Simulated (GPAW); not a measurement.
## CaMgAsO4F (Tilasite, C2/c): the F K absorption edge

What does one-electron theory with a core hole give for the F K edge of CaMgAsO4F (Tilasite, C2/c)?

Main program and level: GPAW 26.7.0; X-ray absorption from dipole matrix elements to empty bands, plane-wave PAW LDA.

**1. The starting structure**

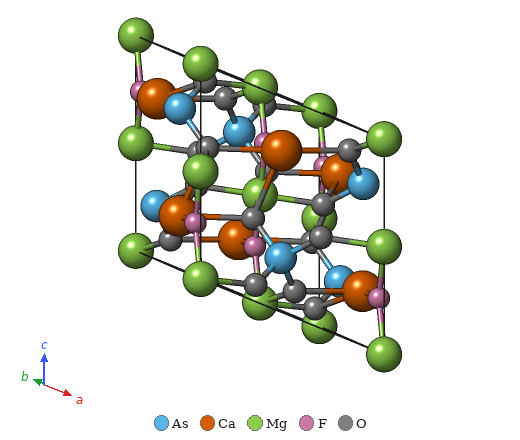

The starting structure, seen slightly off an axis (arsenic blue, calcium orange, magnesium green, fluorine pink, oxygen grey). This picture shows the conventional cell, with its axes. Bonds to atoms that aren't drawn are left out. Some periodic images of atoms are drawn too.

Structure file:

```xyz
16
Lattice="3.3405 -4.4750 0.0000 3.3405 4.4750 0.0000 -2.7648 0.0000 6.4818" Properties=species:S:1:pos:R:3 pbc="T T T"
As    2.6493    1.6065    1.6204
As    1.2669   -1.6065    4.8613
Ca    2.6493   -1.5018    1.6204
Ca    1.2669    1.5018    4.8613
Mg    0.0000    0.0000    0.0000
Mg   -1.3824    0.0000    3.2409
F     2.6493   -3.7420    1.6204
F     1.2669    3.7420    4.8613
O     0.1506   -2.5516    5.7007
O     2.3833   -2.5516    4.0219
O     3.7656    2.5516    0.7811
O     1.5330    2.5516    2.4598
O     3.3598    0.5710    2.7411
O     1.9388    0.5710    0.4997
O     0.5564   -0.5710    3.7406
O     1.9774   -0.5710    5.9820
```

**2. Ground state of the crystal**

The ground state comes first: it tells whether the system has a gap, which decides how the excited electron is treated.

scf.py reads:

```python
import numpy as np
from ase import Atoms
from ase.parallel import parprint, paropen
from gpaw import GPAW, PW, FermiDirac, Mixer, MixerDif, setup_paths
from gpaw.test import gen
setup_paths.insert(0, '.')
gen('F', name='nch1s', xcname='LDA', corehole=(1, 0, 0), write_xml=True)
from gpaw.mpi import world
world.barrier()

atoms = Atoms('As2Ca2Mg2F2O8',
    cell=[[3.3405, -4.475, 0],
     [3.3405, 4.475, 0],
     [-2.76476701, 0, 6.48177817]],
    scaled_positions=[[0.3205, 0.6795, 0.25],
     [0.6795, 0.3205, 0.75],
     [0.6678, 0.3322, 0.25],
     [0.3322, 0.6678, 0.75],
     [0, 0, 0],
     [0, 0, 0.5],
     [0.9181, 0.0819, 0.25],
     [0.0819, 0.9181, 0.75],
     [0.6716, 0.1014, 0.8795],
     [0.8986, 0.3284, 0.6205],
     [0.3284, 0.8986, 0.1205],
     [0.1014, 0.6716, 0.3795],
     [0.6141, 0.7417, 0.4229],
     [0.2583, 0.3859, 0.0771],
     [0.3859, 0.2583, 0.5771],
     [0.7417, 0.6141, 0.9229]],
    pbc=True)
atoms.calc = calc = GPAW(legacy_gpaw=True, mode=PW(500, force_complex_dtype=True), xc='LDA', setups={6: 'nch1s'},
    kpts={'size': (4, 4, 3), 'gamma': True}, occupations=FermiDirac(0.05),
    charge=0, mixer=Mixer(0.1, 5, 50), maxiter=150,
    convergence={'density': 0.0001, 'eigenstates': 1e-6}, txt='scf.txt')
energy = atoms.get_potential_energy() + calc.get_reference_energy()
ef = calc.get_fermi_level()
out = dict(energy=energy, fermi=ef, forces=atoms.get_forces().tolist())
parprint(f'all-electron energy {energy:.4f} eV, Fermi level {ef:.4f} eV')
ev = np.array([[calc.get_eigenvalues(k, s) for k in range(len(calc.get_ibz_k_points()))] for s in range(calc.get_number_of_spins())])
out['homo'], out['lumo'], out['counts'] = ev[ev < ef].max(), ev[ev > ef].min(), sorted(set((ev < ef).sum((0, 2)).tolist()))
out['filled'] = (ev[:, 0] < ef).sum(1).tolist()
import json
with paropen('out.json', 'w') as f:
    json.dump(out, f)
```

Run with:

```console
$ OMP_NUM_THREADS=1 mpirun -n 4 gpaw python scf.py
```

Numbers of over 12 decimals in the logs are rounded to 6 here.

The program printed:

```text
Input parameters:
  convergence: {density: 0.0001,
                eigenstates: 1e-06}
  kpts: {gamma: True,
         size: (4, 4, 3)}
  maxiter: 150
  mixer: {backend: pulay,
          beta: 0.1,
          method: separate,
          nmaxold: 5,
          weight: 50}
  mode: {ecut: 500.0,
         force_complex_dtype: True,
         name: pw}
  occupations: {fixmagmom: False,
                name: fermi-dirac,
                width: 0.05}
  setups: {6: nch1s}

Initialize ...

[... PAW data sets ...]

Reference energy: -192248.283518  # eV

Spin-paired calculation

[... convergence settings ...]
Symmetries present (total): 1
  [... symmetry matrices ...]

48 k-points: 4 x 4 x 3 Monkhorst-Pack grid + [1/8,1/8,0.000000]
26 k-points in the irreducible part of the Brillouin zone
       k-points in crystal coordinates                weights
   0:     0.00000000    0.00000000    0.00000000          1/48
   1:     0.00000000    0.00000000    0.33333333          2/48
   2:     0.00000000    0.25000000   -0.33333333          2/48
   3:     0.00000000    0.25000000    0.00000000          2/48
   4:     0.00000000    0.25000000    0.33333333          2/48
   5:     0.00000000    0.50000000    0.00000000          1/48
   6:     0.00000000    0.50000000    0.33333333          2/48
   7:     0.25000000   -0.25000000   -0.33333333          2/48
   8:     0.25000000   -0.25000000    0.00000000          2/48
   9:     0.25000000   -0.25000000    0.33333333          2/48
          ...
  25:     0.50000000    0.50000000    0.33333333          2/48

Wave functions: Plane wave expansion
  Cutoff energy: 500.000 eV
  Number of coefficients (min, max): 4898, 4936
  Pulay-stress correction: 0.000000 eV/Ang^3 (de/decut=0.000000)
  Using FFTW library
  Wavefunction extrapolation:
    Improved wavefunction reuse through dual PAW basis

Occupation numbers: Fermi-Dirac:
  width: 0.0500  # eV

Eigensolver
   Davidson(niter=2)

Densities:
  Coarse grid: 30*30*40 grid
  Fine grid: 60*60*80 grid
  Total Charge: 0.000000

Density mixing:
  Method: separate
  Backend: pulay
  Linear mixing parameter: 0.1
  old densities: 5
  Width of damping distribution: 1.1
  Damping of long wavelength oscillations: 50

[... Hamiltonian set-up ...]
Number of atoms: 16
Number of atomic orbitals: 74
Number of bands in calculation: 72
Number of valence electrons: 112
Bands to converge: occupied

... initialized

Initializing position-dependent things.

Density initialized from atomic densities
Creating initial wave functions:
  72 bands from LCAO basis set

                  F
                 Oa

           O   As
         Mg   O   O  O
                 O  As
                       O
                  Ca
             Mg  F

Atomic positions and initial magnetic moments

Positions:
   0 As     2.649308    1.606525    1.620445    ( 0.0000,  0.0000,  0.0000)
   1 As     1.266925   -1.606525    4.861334    ( 0.0000,  0.0000,  0.0000)
   2 Ca     2.649308   -1.501810    1.620445    ( 0.0000,  0.0000,  0.0000)
   3 Ca     1.266925    1.501810    4.861334    ( 0.0000,  0.0000,  0.0000)
   4 Mg     0.000000    0.000000    0.000000    ( 0.0000,  0.0000,  0.0000)
   5 Mg    -1.382384    0.000000    3.240889    ( 0.0000,  0.0000,  0.0000)
   6 F      2.649308   -3.741995    1.620445    ( 0.0000,  0.0000,  0.0000)
[...]
13 O      1.938787    0.571010    0.499745    ( 0.0000,  0.0000,  0.0000)
  14 O      0.556403   -0.571010    3.740634    ( 0.0000,  0.0000,  0.0000)
  15 O      1.977446   -0.571010    5.982033    ( 0.0000,  0.0000,  0.0000)

Unit cell:
           periodic     x           y           z      points  spacing
  1. axis:    yes    3.340500   -4.475000    0.000000    30     0.1689
  2. axis:    yes    3.340500    4.475000    0.000000    30     0.1689
  3. axis:    yes   -2.764767    0.000000    6.481778    40     0.1620

  Lengths:   5.584314   5.584314   7.046800
  Angles:  103.573785 103.573785 106.518760

Effective grid spacing dv^(1/3) = 0.1753

iter:   1  -119.388655
iter:   2  -113.968381   -0.69  -0.92
iter:   3  -108.572499   -0.57  -1.04
iter:   4  -108.620872   -1.19  -1.38
iter:   5  -108.328957   -2.01  -1.69
iter:   6  -108.319157   -3.11  -2.42
iter:   7  -108.315202c  -3.42  -2.64
iter:   8  -108.315922c  -3.97  -2.87
iter:   9  -108.314391c  -4.18  -2.95
iter:  10  -108.314214c  -5.50  -3.33
iter:  11  -108.314144c  -5.51  -3.58
iter:  12  -108.314136c  -5.99  -3.80
iter:  13  -108.314113c  -6.08c -3.87
iter:  14  -108.314112c  -7.00c -4.53c

Converged after 14 iterations.

Dipole moment: (0.000000, -0.000000, -0.000000) |e|*Ang

Energy contributions relative to reference atoms: (reference = -192248.283518)

Kinetic:       +124.580342
Potential:     -108.144266
External:        +0.000000
XC:            -124.123355
Entropy (-ST):   -0.000000
Local:           -0.626833
SIC:             +0.000000
--------------------------
Free energy:   -108.314112
Extrapolated:  -108.314112

Showing only first 2 kpts
 Kpt  Band  Eigenvalues  Occupancy
  0    54      2.69942    2.00000
  0    55      2.80009    2.00000
  0    56      7.12842    0.00000
  0    57      8.72442    0.00000

  1    54      2.66894    2.00000
  1    55      2.73754    2.00000
  1    56      7.80929    0.00000
  1    57      8.62468    0.00000

Fermi level: 4.11849

Gap: 4.328 eV
Transition (v -> c):
  (s=0, k=0, n=55, [0.00, 0.00, 0.00]) -> (s=0, k=0, n=56, [0.00, 0.00, 0.00])
No difference between direct/indirect transitions

Forces in eV/Ang:
  0 As   -0.00000    0.03478    0.00000
  1 As    0.00000   -0.03478   -0.00000
  2 Ca   -0.00000    0.01218    0.00000
  3 Ca    0.00000   -0.01218   -0.00000
  4 Mg    0.00000   -0.00000   -0.00000
  5 Mg   -0.00000   -0.00000    0.00000
  6 F     0.00000    0.09955   -0.00000
[...]
13 O    -0.38922   -0.68458   -0.55400
 14 O    -0.38922    0.68458   -0.55400
 15 O     0.38922    0.68458    0.55400
Scalar-relativistic atomic LDA calculation for F (Fluorine, Z=9)
Core hole in 1s state (1s occupation: 2.0)
300 radial gridpoints.
|------------------------------------------------|
|------------------------------------------------|
[... the atom generator's iteration count ...]

Energy contributions:
-------------------------
Kinetic:      +98.924702
XC:            -9.628727
Potential:   -188.480882
-------------------------
Total:        -99.184907

state      eigenvalue         ekin         rmax
-----------------------------------------------
1s^2.0 :   -24.213779    36.855229        0.115
2s^2.0 :    -1.089490     4.159703        0.767
2p^5.0 :    -0.415007     3.378968        0.703
-----------------------------------------------
(units: Bohr and Hartree)

Generating PAW setup
Kinetic energy of the core from tauc = 73.784289
Cutoffs:
rc(s)=1.200
rc(p)=1.200
rc(d)=1.200
rc(vbar)=1.080
rc(comp)=1.200
rc(nct)=1.200

Kinetic energy of the core states: 73.710458
Charge: 0.0
Core electrons: 2.0
Valence electrons: 7.0
Pseudo-core charge: 0.000387
Shape function alpha=6.944
Pseudo-electron charge 6.013308
state    eigenvalue         norm
--------------------------------
2s(2) :    -1.089490     1.062936
*s    :    -0.089490
2p(5) :    -0.415007     0.777410
*p    :     0.584993
*d    :     0.000000
--------------------------------

Diagonalizing with gridspacing h=0.050

state   all-electron     PAW
-------------------------------
2s:      -1.089490    -1.091166
2p:      -0.415007    -0.417133
*d:                    0.051257
*f:                    0.077758
-------------------------------
all-electron energy -192356.5976 eV, Fermi level 4.1185 eV
```

It took 65 s on 4 MPI ranks of Intel Xeon Platinum 8488C (Sapphire Rapids), shared host; peak memory 0.34 GiB; 4.3 min of CPU time.

The mesh shows a gap of 4.33 eV, so the hole is first treated in a charged cell, without the excited electron.

**3. Cell without a hole, the energy reference**

The photon energy needs a difference of total energies, so the cell and mesh of the coming hole run are first run without a hole.

Changes to scf.py since step 2:

```diff
@@ -32,3 +32,3 @@
 atoms.calc = calc = GPAW(legacy_gpaw=True, mode=PW(500, force_complex_dtype=True), xc='LDA', setups={6: 'nch1s'},
-    kpts={'size': (4, 4, 3), 'gamma': True}, occupations=FermiDirac(0.05),
+    kpts={'size': (3, 3, 3), 'gamma': True}, occupations=FermiDirac(0.02),
     charge=0, mixer=Mixer(0.1, 5, 50), maxiter=150,
```

The program printed:

```text
Input parameters:
  convergence: {density: 0.0001,
                eigenstates: 1e-06}
  kpts: {gamma: True,
         size: (3, 3, 3)}
  maxiter: 150
  mixer: {backend: pulay,
          beta: 0.1,
          method: separate,
          nmaxold: 5,
          weight: 50}
  mode: {ecut: 500.0,
         force_complex_dtype: True,
         name: pw}
  occupations: {fixmagmom: False,
                name: fermi-dirac,
[...]
2s(2) :    -1.089490     1.062936
*s    :    -0.089490
2p(5) :    -0.415007     0.777410
*p    :     0.584993
*d    :     0.000000
--------------------------------

Diagonalizing with gridspacing h=0.050

state   all-electron     PAW
-------------------------------
2s:      -1.089490    -1.091166
2p:      -0.415007    -0.417133
*d:                    0.051257
*f:                    0.077758
-------------------------------
all-electron energy -192356.6014 eV, Fermi level 3.5685 eV
[key lines of the parts left out:]
Converged after 14 iterations.
Dipole moment: (0.000000, -0.000000, 0.000000) |e|*Ang
Free energy:   -108.317858
Fermi level: 3.56848
```

The job ended after 33 s (4 MPI ranks; peak memory 0.31 GiB).

Reference energy: -192356.601 eV with the cores included.

(Part 1 of 2 ends here.)

[Banner, clock and machine lines of the logs are left out without a mark of their own.]

[Logs are printed without paths, hosts, clocks, repeated set-up lines and the standing remarks that a program may print on its own settings, such as how far it seeks lower states.]

[Hosts, paths, dates, database ids (printed as entryN), source tags and the programs' standing remarks are cut or masked in the printed files.]

[Lists of maxima count a maximum above −3 eV only where it reaches 4 % of the highest in the window and stands out from its surroundings by 2 % of it (1.5 % where it reaches 55 %); shoulders and weaker maxima are passed over, and of the rest the first, up to two pre-edge ones and the few strongest are named.]
